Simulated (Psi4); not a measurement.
# AsF3 (SMILES F[As](F)F): wB97X-V/cc-pVDZ

What is the energy change on altering one bond length of AsF3 at wB97X-V/cc-pVDZ? Input form: a Python script.

The calculation is run with Psi4 1.11.

20 further runs of the same task are left out: 19 that didn't finish, 1 set aside as unsound or not needed.

**The experiment to reproduce.**

NIST CCCBDB quotes, for the gas: dipole moment 2.59 D.

How close the calculation comes is told below.

## 1. The molecule

AsF3: 4 atoms, total charge 0, spin state singlet. SMILES: `F[As](F)F`. Geometry: relaxed at PBE0-D4/def2-TZVP.

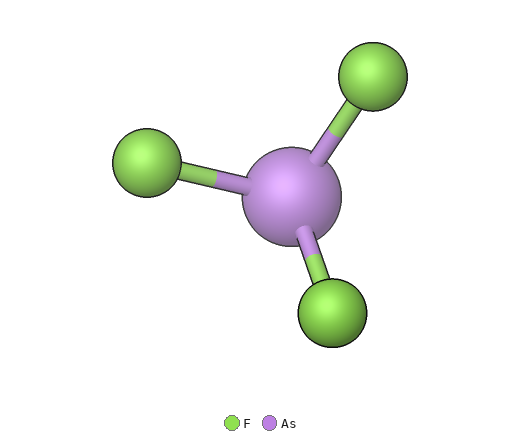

The structure, seen from a chosen angle (fluorine green, arsenic purple).

## 2. The energy at wB97X-V/cc-pVDZ

File asf3.py:

```python
import psi4

psi4.set_memory('2200 MB')
psi4.set_num_threads(1)
psi4.core.set_output_file('psi4.out', False)

mol = psi4.geometry("""
0 1
F     -0.445870     0.395590     1.362650
As    -0.461950    -0.457240    -0.125630
F      1.203970    -0.865930    -0.112740
F     -0.296160     0.927580    -1.124280
symmetry c1
""")

options = {'basis': 'cc-pVDZ', 'puream': True, 'e_convergence': 1e-09, 'd_convergence': 1e-08, 'scf_type': 'pk', 'dft_radial_points': 99, 'dft_spherical_points': 590}
psi4.set_options(options)

e = psi4.energy("wb97x-v", molecule=mol)
print(f'wb97x-v energy: {e:.10f} Eh')
for k, v in sorted(psi4.core.scalar_variables().items()):
    print(f'{k:45s} {v:18.10f}')
```

Launch:

```
$ python asf3.py
```

psi4.out:

```text
[...]
  Running in c1 symmetry.
[...]
  Nuclear repulsion =  325.340009706749868
[...]
  Multiplicity = 1
[...]
  Nalpha       = 30
  Nbeta        = 30
[...]
    Number of basis functions: 69
[...]
   @RKS iter   1: -2534.86886090027292   -3.46777e+00   1.33151e-02 DIIS/ADIIS
[...]
   @RKS iter  11: -2535.13946549052480   -3.63798e-12   4.81021e-09 DIIS
[...]
    Orbital Energies [Eh]
    ---------------------
    Doubly Occupied:
       1A   -425.836152     2A    -54.028934     3A    -48.308550
       4A    -48.308550     5A    -48.306682     6A    -24.782963
       7A    -24.782948     8A    -24.782944     9A     -7.243124
      10A     -5.301911    11A     -5.301911    12A     -5.294070
      13A     -1.894635    14A     -1.894634    15A     -1.887687
      16A     -1.887687    17A     -1.883853    18A     -1.354525
      19A     -1.309334    20A     -1.309328    21A     -0.779031
      22A     -0.621579    23A     -0.621576    24A     -0.597030
      25A     -0.553863    26A     -0.553861    27A     -0.524274
      28A     -0.524271    29A     -0.516534    30A     -0.437697
[...]
  @RKS Final Energy: -2535.13946549052480
   => Energetics <=
    Nuclear Repulsion Energy =            325.3400097067498677
    One-Electron Energy =               -4178.5512308474080783
    Two-Electron Energy =                1405.5098877865034410
    DFT Exchange-Correlation Energy =     -87.6885075346097267
    Empirical Dispersion Energy =           0.0000000000000000
    VV10 Nonlocal Energy =                  0.2503753982402149
    Total Energy =                      -2535.1394654905247990
[...]
 Multipole Moments:
 ------------------------------------------------------------------------------------
     Multipole            Electronic (a.u.)      Nuclear  (a.u.)        Total (a.u.)
 ------------------------------------------------------------------------------------
 L = 1.  Multiply by 2.5417464519 to convert [e a0] to [Debye]
 Dipole X            :         -1.9369621            1.2532689           -0.6836933
 Dipole Y            :         -1.9172630            1.2404974           -0.6767656
 Dipole Z            :         -0.5267877            0.3408356           -0.1859520
 Magnitude           :                                                    0.9798094
[...]
```

The script printed:

```text
wb97x-v energy: -2535.1394654905 Eh
CURRENT ENERGY                                  -2535.1394654905
CURRENT REFERENCE ENERGY                        -2535.1394654905
DD SOLVATION ENERGY                                 0.0000000000
DFT FUNCTIONAL TOTAL ENERGY                     -2535.1394654905
DFT TOTAL ENERGY                                -2535.1394654905
DFT VV10 ENERGY                                     0.2503753982
DFT XC ENERGY                                     -87.6885075346
GRID ELECTRONS ALPHA                               30.0000006809
GRID ELECTRONS BETA                                30.0000006809
GRID ELECTRONS TOTAL                               60.0000013618
NUCLEAR REPULSION ENERGY                          325.3400097067
ONE-ELECTRON ENERGY                             -4178.5512308474
PCM POLARIZATION ENERGY                             0.0000000000
PE ENERGY                                           0.0000000000
SCF ITERATION ENERGY                            -2535.1394654905
SCF ITERATIONS                                     11.0000000000
SCF TOTAL ENERGY                                -2535.1394654905
TWO-ELECTRON ENERGY                              1405.5098877865
XC GRID RADIAL POINTS                              99.0000000000
XC GRID SPHERICAL POINTS                          590.0000000000
XC GRID TOTAL POINTS                           223124.0000000000
```

It took 2.4 min on 1 thread of Intel Xeon at 2.50GHz (Skylake/Cascade Lake), shared host; peak memory 0.84 GiB.

## 3. The distorted shape

File job.py:

```python
import psi4

psi4.set_memory('2200 MB')
psi4.set_num_threads(1)
psi4.core.set_output_file('output.dat', False)

molecule = psi4.geometry("""
0 1
F     -0.443458     0.523517     1.585896
As    -0.461950    -0.457240    -0.125630
F      1.203970    -0.865930    -0.112740
F     -0.296160     0.927580    -1.124280
units angstrom
symmetry c1
""")

options = {'basis': 'cc-pVDZ', 'puream': True, 'e_convergence': 1e-09, 'd_convergence': 1e-08, 'scf_type': 'pk', 'dft_radial_points': 99, 'dft_spherical_points': 590}
psi4.set_options(options)

e_tot = psi4.energy('WB97X-V')
print(f'total energy {e_tot:.8f} hartree = {e_tot * 27.211386:.5f} eV')
for k, v in sorted(psi4.core.scalar_variables().items()):
    print(f'{k:45s} {v:18.10f}')
```

Launch:

```
$ python job.py
```

output.dat:

```text
[...]
  Running in c1 symmetry.
[...]
  Nuclear repulsion =  310.979711417408112
[...]
  Multiplicity = 1
[...]
  Nalpha       = 30
  Nbeta        = 30
[...]
    Number of basis functions: 69
[...]
   @RKS iter   1: -2534.84872569997515   -3.72964e+00   1.33133e-02 DIIS/ADIIS
[...]
   @RKS iter  12: -2535.11914526637793    4.54747e-13   2.78100e-09 DIIS
[...]
    Orbital Energies [Eh]
    ---------------------
    Doubly Occupied:
       1A   -425.857597     2A    -54.049232     3A    -48.329158
       4A    -48.328853     5A    -48.327232     6A    -24.800215
       7A    -24.800205     8A    -24.733119     9A     -7.259803
      10A     -5.318532    11A     -5.317823    12A     -5.311269
      13A     -1.910486    14A     -1.908815    15A     -1.904433
      16A     -1.902953    17A     -1.900492    18A     -1.356074
      19A     -1.324191    20A     -1.235488    21A     -0.783926
      22A     -0.626256    23A     -0.603935    24A     -0.595923
      25A     -0.552930    26A     -0.536503    27A     -0.535954
      28A     -0.477408    29A     -0.474146    30A     -0.442940
[...]
  @RKS Final Energy: -2535.11914526637793
   => Energetics <=
    Nuclear Repulsion Energy =            310.9797114174081116
    One-Electron Energy =               -4149.6772330527601298
    Two-Electron Energy =                1390.9539041001501118
    DFT Exchange-Correlation Energy =     -87.6267095538892988
    Empirical Dispersion Energy =           0.0000000000000000
    VV10 Nonlocal Energy =                  0.2511818227133656
    Total Energy =                      -2535.1191452663779273
[...]
 Multipole Moments:
 ------------------------------------------------------------------------------------
     Multipole            Electronic (a.u.)      Nuclear  (a.u.)        Total (a.u.)
 ------------------------------------------------------------------------------------
 L = 1.  Multiply by 2.5417464519 to convert [e a0] to [Debye]
 Dipole X            :         -1.9164238            1.2549048           -0.6615189
 Dipole Y            :         -2.2420844            1.3272642           -0.9148201
 Dipole Z            :         -1.1332031            0.4922529           -0.6409502
 Magnitude           :                                                    1.2981989
[...]
```

The script printed:

```text
total energy -2535.11914527 hartree = -68984.10562 eV
CURRENT ENERGY                                  -2535.1191452664
CURRENT REFERENCE ENERGY                        -2535.1191452664
DD SOLVATION ENERGY                                 0.0000000000
DFT FUNCTIONAL TOTAL ENERGY                     -2535.1191452664
DFT TOTAL ENERGY                                -2535.1191452664
DFT VV10 ENERGY                                     0.2511818227
DFT XC ENERGY                                     -87.6267095539
GRID ELECTRONS ALPHA                               29.9999988053
GRID ELECTRONS BETA                                29.9999988053
GRID ELECTRONS TOTAL                               59.9999976107
NUCLEAR REPULSION ENERGY                          310.9797114174
ONE-ELECTRON ENERGY                             -4149.6772330528
PCM POLARIZATION ENERGY                             0.0000000000
PE ENERGY                                           0.0000000000
SCF ITERATION ENERGY                            -2535.1191452664
SCF ITERATIONS                                     12.0000000000
SCF TOTAL ENERGY                                -2535.1191452664
TWO-ELECTRON ENERGY                              1390.9539041002
XC GRID RADIAL POINTS                              99.0000000000
XC GRID SPHERICAL POINTS                          590.0000000000
XC GRID TOTAL POINTS                           223271.0000000000
```

It took 2.3 min on 1 thread of Intel Xeon at 2.50GHz (Skylake/Cascade Lake), shared host; peak memory 0.83 GiB.

## 4. Results

At wB97X-V/cc-pVDZ:

| quantity | value |
| --- | --- |
| first shape: total energy | -2535.13947 Eh |
| first shape: dipole moment | 2.49 D |
| first shape: HOMO energy | -11.91 eV |
| first shape: LUMO energy | 1.70 eV |
| first shape: HOMO–LUMO gap | 13.61 eV |
| distorted shape: total energy | -2535.11915 Eh |
| distorted shape: dipole moment | 3.30 D |
| distorted shape: HOMO energy | -12.05 eV |
| distorted shape: LUMO energy | 0.52 eV |
| distorted shape: HOMO–LUMO gap | 12.57 eV |
| energy change with the F1–As2 bond stretched from 1.715 to 1.973 Å | 0.553 eV |

What this shows: With the F1–As2 bond stretched from 1.715 to 1.973 Å the energy rises by 0.55 eV (12.8 kcal/mol). The first shape isn't relaxed at this level, so the change isn't measured from a minimum. The measured dipole moment is 2.59 D (NIST CCCBDB); the computed value is 0.10 D (4 %) too low.
